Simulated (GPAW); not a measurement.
**GaAs (P6_3mc): changed settings of a GW run in GPAW**

What do changed inputs do to GW on GaAs (P6_3mc)?

Calculated with GPAW 26.7.0; LDA and many-body steps on it, plane waves.

## Step 1: Set-up

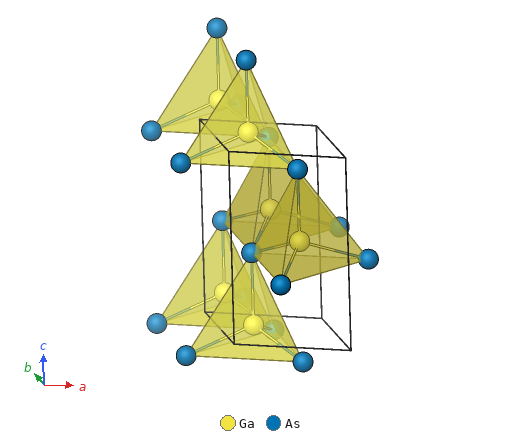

The starting structure, seen slightly off an axis (gallium yellow, arsenic blue). 1×2×1 cells are drawn. Some periodic images of atoms are drawn too.

Coordinates:

```xyz
4
Lattice="3.9936 0.0000 0.0000 -1.9968 3.4586 0.0000 0.0000 0.0000 6.5861" Properties=species:S:1:pos:R:3 pbc="T T T"
Ga    0.0000    2.3057    6.5861
Ga    1.9968    1.1529    3.2931
As    0.0000    2.3057    2.4633
As    1.9968    1.1529    5.7564
```

The cell and positions are those that the Materials Project relaxed with its own functionals (PBE, PBE+U or r2SCAN), kept fixed. This is not the form that GaAs usually takes at ambient conditions.

## Step 2: Base

This step: GPAW 26.7.0; G0W0 on LDA, plane waves, PAW.

G0W0 replaces the xc potential by the self-energy, built once from these orbitals. Only a window of levels is corrected, while the sums run over the empty bands that the input names.

run.py

```python
import json
import numpy as np
from gpaw.mpi import world
from gpaw.response.g0w0 import G0W0

gw = G0W0('full.gpw',
    filename='gw',
    kpts=[0],
    bands=(6, 10),
    ecut=100,
    nbands=206,
    integrate_gamma='WS',
    mpa={'npoles': 4, 'wrange': [0, 40], 'varpi': 20.0, 'eta0': 0.01, 'eta_rest': 1.0, 'alpha': 1})
gw.calculate()
res = {mode: {k: v for k, v in r.items() if k != 'sigma_eskwn'}
       for mode, r in gw.all_results.items()}

if world.rank == 0:
    with open('result.json', 'w') as f:
        json.dump(res, f, default=lambda x: x.tolist())
```

On the command line:

```console
$ mpirun -n 4 gpaw python run.py
```

Numbers of over 12 decimals in the logs are rounded to 6 here.

The log of the run:

```text
Using integrator: PointIntegrator
FrequencyGridDescriptor(from 0.000+0.010j to 40.000+20.000j eV, 8 points)
Nonperiodic BCs:  [False False False]
Using integrator: PointIntegrator
FrequencyGridDescriptor(from 0.000+0.010j to 40.000+20.000j eV, 8 points)
Nonperiodic BCs:  [False False False]
  ___  _ _ _
 |   || | | |
 | | || | | |
 |__ ||_____|
 |___|

BZ k-points: Symmetries present (total): 6

  [... matrices ...]
18 k-points: 3 x 3 x 2 Monkhorst-Pack grid + [0.000000,0.000000,1/4]
6 k-points in the irreducible part of the Brillouin zone
       k-points in crystal coordinates                weights
   0:     0.00000000    0.00000000    0.00000000          1/18
   1:     0.00000000    0.00000000    0.50000000          1/18
   2:     0.33333333    0.00000000    0.00000000          6/18
   3:     0.33333333    0.00000000    0.50000000          6/18
   4:     0.33333333    0.33333333    0.00000000          2/18
   5:     0.33333333    0.33333333    0.50000000          2/18

Distributing spins, k-points and bands (1 x 1 x 4) over 4 processes
Number of blocks: 1

Quasi particle states:
k-points (IBZ indices): [0]
Band range: (6, 10)
  [... matrices ...]
Computational parameters:
Plane wave cut-off: 100 eV
Number of bands: 206
Coulomb cutoff: None
Broadening: 0.1 eV

fxc modes: GW
Kernel: RPA
Using multipole approximation:
  Number of poles: 4
  Energy range: Re(E[-1]) = 1.470 Hartree
  Imaginary range: Im(E[-1]) = 0.735 Hartree
  Imaginary shift: Im(E[1]) = 0.037 Hartree
  Imaginary Origin shift: Im(E[0])= 0.000 Hartree
Summing all q:

Calculating screened Coulomb potential
No Coulomb truncation
FrequencyGridDescriptor(from 0.000+0.010j to 40.000+20.000j eV, 8 points)
Removing empty qpoint cache files...

Calculating chi0 body with:
    Ground state adapter containing:
    Number of spins: 1
    Number of kpoints: 18
    Number of irreducible kpoints: 6
    Number of completely occupied states: 8
    Number of partially occupied states: 8
    Occupied states memory: 1.708984375 M / cpu

    Linear response parametrization:
    q_c: [0.0, 0.0, 0.0]
    Number of frequency points: 8
    Planewave cutoff: 100.0
    Number of bands: 206
    Number of planewaves: 209
    Broadening (eta): 1e-06
    comm.size: 4
    kncomm.size: 4
    blockcomm.size: 1

    Memory estimate of potentially large arrays:
        chi0_wGG: 5.332153 M / cpu
Integrating chi0 body.

Symmetries of q_c:
    Direct symmetries (Uq -> q): 6
    Indirect symmetries (TUq -> q): 6
In total 12 allowed symmetries.

  [... matrices ...]
6 groups of equivalent kpoints. 66.666667% reduction.

Integral kind: response function
Integrating chi0 head and wings.

Symmetries of q_c:
    Direct symmetries (Uq -> q): 6
    Indirect symmetries (TUq -> q): 6
In total 12 allowed symmetries.

  [... matrices ...]
6 groups of equivalent kpoints. 66.666667% reduction.

Integral kind: response function wings

Calculating chi0 body with:
    Ground state adapter containing:
    Number of spins: 1
    Number of kpoints: 18
    Number of irreducible kpoints: 6
    Number of completely occupied states: 8
    Number of partially occupied states: 8
    Occupied states memory: 1.708984375 M / cpu

[... the further q-points ...]

Results:
f:      Occupation numbers
eps:     KS-eigenvalues [eV]
vxc:     KS vxc [eV]
exx:     Exact exchange [eV]
sigma:   Self-energies [eV]
dsigma:  Self-energy derivatives
Z:       Renormalization factors
qp:      QP-energies [eV]

k-point 0 (0): (0.000, 0.000, 0.000)                GW
band       f     eps     vxc     exx   sigma  dsigma       Z      qp
                                                                   GW
   6   1.000   4.644 -15.253 -16.772   1.356  -0.296   0.772   4.518
   7   1.000   4.644 -15.253 -16.772   1.356  -0.296   0.772   4.518
   8   0.000   4.956 -16.677 -11.890  -3.349  -0.279   0.782   6.080
   9   0.000   5.239 -13.847  -9.165  -3.664  -0.278   0.782   6.035
```

It took 29 s on 4 MPI ranks of Arm Neoverse V2, shared host; peak memory 1.3 GiB.

This step gave:

* G0W0 gap on the points computed: 1.517 eV
* least direct G0W0 gap on the computed points: 1.517 eV
* Z at the valence top: 0.7717
* Z at the conduction bottom: 0.7825
* starting gap on the mesh: 0.3115 eV
* k of the valence top: 0, 0, 0
* k of the conduction bottom: 0, 0, 0

The gap on the mesh goes from 0.31 eV to 1.52 eV, a correction of +1.21 eV.

## Step 3: Number of poles

run.py, as its differences from that of step 2:

```diff
@@ -12,3 +12,3 @@
     integrate_gamma='WS',
-    mpa={'npoles': 4, 'wrange': [0, 40], 'varpi': 20.0, 'eta0': 0.01, 'eta_rest': 1.0, 'alpha': 1})
+    mpa={'npoles': 2, 'wrange': [0, 30], 'varpi': 20.0, 'eta0': 0.01, 'eta_rest': 1.0, 'alpha': 1})
 gw.calculate()
```

On the command line:

```console
$ mpirun -n 4 gpaw python run.py
```

The log of the run:

```text
Using integrator: PointIntegrator
FrequencyGridDescriptor(from 0.000+0.010j to 30.000+20.000j eV, 4 points)
Nonperiodic BCs:  [False False False]
Using integrator: PointIntegrator
FrequencyGridDescriptor(from 0.000+0.010j to 30.000+20.000j eV, 4 points)
Nonperiodic BCs:  [False False False]
  ___  _ _ _
 |   || | | |
 | | || | | |
 |__ ||_____|
 |___|

BZ k-points: Symmetries present (total): 6

  [... matrices ...]
18 k-points: 3 x 3 x 2 Monkhorst-Pack grid + [0.000000,0.000000,1/4]
6 k-points in the irreducible part of the Brillouin zone
       k-points in crystal coordinates                weights
   0:     0.00000000    0.00000000    0.00000000          1/18
   1:     0.00000000    0.00000000    0.50000000          1/18
   2:     0.33333333    0.00000000    0.00000000          6/18
   3:     0.33333333    0.00000000    0.50000000          6/18
   4:     0.33333333    0.33333333    0.00000000          2/18
   5:     0.33333333    0.33333333    0.50000000          2/18

Distributing spins, k-points and bands (1 x 1 x 4) over 4 processes
Number of blocks: 1

Quasi particle states:
k-points (IBZ indices): [0]
Band range: (6, 10)
  [... matrices ...]
Computational parameters:
Plane wave cut-off: 100 eV
Number of bands: 206
Coulomb cutoff: None
Broadening: 0.1 eV

fxc modes: GW
Kernel: RPA
Using multipole approximation:
  Number of poles: 2
  Energy range: Re(E[-1]) = 1.102 Hartree
  Imaginary range: Im(E[-1]) = 0.735 Hartree
  Imaginary shift: Im(E[1]) = 0.037 Hartree
  Imaginary Origin shift: Im(E[0])= 0.000 Hartree
Summing all q:

Calculating screened Coulomb potential
No Coulomb truncation
FrequencyGridDescriptor(from 0.000+0.010j to 30.000+20.000j eV, 4 points)
Removing empty qpoint cache files...

Calculating chi0 body with:
    Ground state adapter containing:
    Number of spins: 1
    Number of kpoints: 18
    Number of irreducible kpoints: 6
    Number of completely occupied states: 8
    Number of partially occupied states: 8
    Occupied states memory: 1.708984375 M / cpu

    Linear response parametrization:
    q_c: [0.0, 0.0, 0.0]
    Number of frequency points: 4
    Planewave cutoff: 100.0
    Number of bands: 206
    Number of planewaves: 209
    Broadening (eta): 1e-06
    comm.size: 4
    kncomm.size: 4
    blockcomm.size: 1

    Memory estimate of potentially large arrays:
        chi0_wGG: 2.666077 M / cpu
Integrating chi0 body.

Symmetries of q_c:
    Direct symmetries (Uq -> q): 6
    Indirect symmetries (TUq -> q): 6
In total 12 allowed symmetries.

  [... matrices ...]
6 groups of equivalent kpoints. 66.666667% reduction.

Integral kind: response function
Integrating chi0 head and wings.

Symmetries of q_c:
    Direct symmetries (Uq -> q): 6
    Indirect symmetries (TUq -> q): 6
In total 12 allowed symmetries.

  [... matrices ...]
6 groups of equivalent kpoints. 66.666667% reduction.

Integral kind: response function wings

Calculating chi0 body with:
    Ground state adapter containing:
    Number of spins: 1
    Number of kpoints: 18
    Number of irreducible kpoints: 6
    Number of completely occupied states: 8
    Number of partially occupied states: 8
    Occupied states memory: 1.708984375 M / cpu

[... the further q-points ...]

Results:
f:      Occupation numbers
eps:     KS-eigenvalues [eV]
vxc:     KS vxc [eV]
exx:     Exact exchange [eV]
sigma:   Self-energies [eV]
dsigma:  Self-energy derivatives
Z:       Renormalization factors
qp:      QP-energies [eV]

k-point 0 (0): (0.000, 0.000, 0.000)                GW
band       f     eps     vxc     exx   sigma  dsigma       Z      qp
                                                                   GW
   6   1.000   4.644 -15.253 -16.772   1.415  -0.283   0.779   4.563
   7   1.000   4.644 -15.253 -16.772   1.415  -0.283   0.779   4.563
   8   0.000   4.956 -16.677 -11.890  -3.325  -0.270   0.787   6.106
   9   0.000   5.239 -13.847  -9.165  -3.653  -0.266   0.790   6.051
```

Wall time 19 s (4 MPI ranks); peak memory 1.3 GiB.

This step gave:

* G0W0 gap on the points computed: 1.487 eV
* least direct G0W0 gap on the computed points: 1.487 eV
* Z at the valence top: 0.7791
* Z at the conduction bottom: 0.7896
* starting gap on the mesh: 0.3115 eV
* k of the valence top: 0, 0, 0
* k of the conduction bottom: 0, 0, 0

Against G0W0 in GPAW (3×3×2 mesh, 206 bands, screening to 100 eV, multipole), the gap moves by −0.029 eV.

## Step 4: The runs together

Times are wall times on 4 MPI ranks of Arm Neoverse V2, shared host, good to a factor of about two.

```csv
run,mesh,bands,screening cutoff (eV),DFT gap (eV),gap on the mesh (eV),direct (eV),time
base,3×3×2,206,100,0.312,1.517,1.517,29 s
number of poles,3×3×2,206,100,0.312,1.487,1.487,19 s
```

## Step 5: What came out

* base: 1.517 eV
* number of poles: 1.487 eV
* known limits: not at the basis limit; no spin-orbit coupling; coarse k mesh

Number of poles: −0.029 eV against base. Bands and cutoff are finite, so the gap is not at the basis limit. The miss can reach some tenths of an eV and take either sign; the mesh is an error of its own. These stock PAW sets were not made for GW; the filled d or f shell of As and Ga lies in the frozen core, which bears on start and correction. In the G0W0 runs levels were corrected at 1 k point alone, so a gap called «on the mesh» is the least over those, and an edge elsewhere would be missed. The 3×3×2 mesh is coarse for this cell, which bears on the long-range parts of exchange and screening. The many-body steps are scalar-relativistic: spin-orbit coupling is not in them.

[Paths, hosts, dates, memory and timing lines, banners, echoed tables and standing remarks are left out of the program output.]

[Logs are printed without paths, hosts, clocks, repeated set-up lines and the standing remarks that a program may print on its own settings, such as how far it seeks lower states.]

[Runs of the session that timed out or met a known fault of the program may be left out.]

[Hosts, paths, dates, database ids (printed as entryN), source tags and the programs' standing remarks are cut or masked in the printed files.]
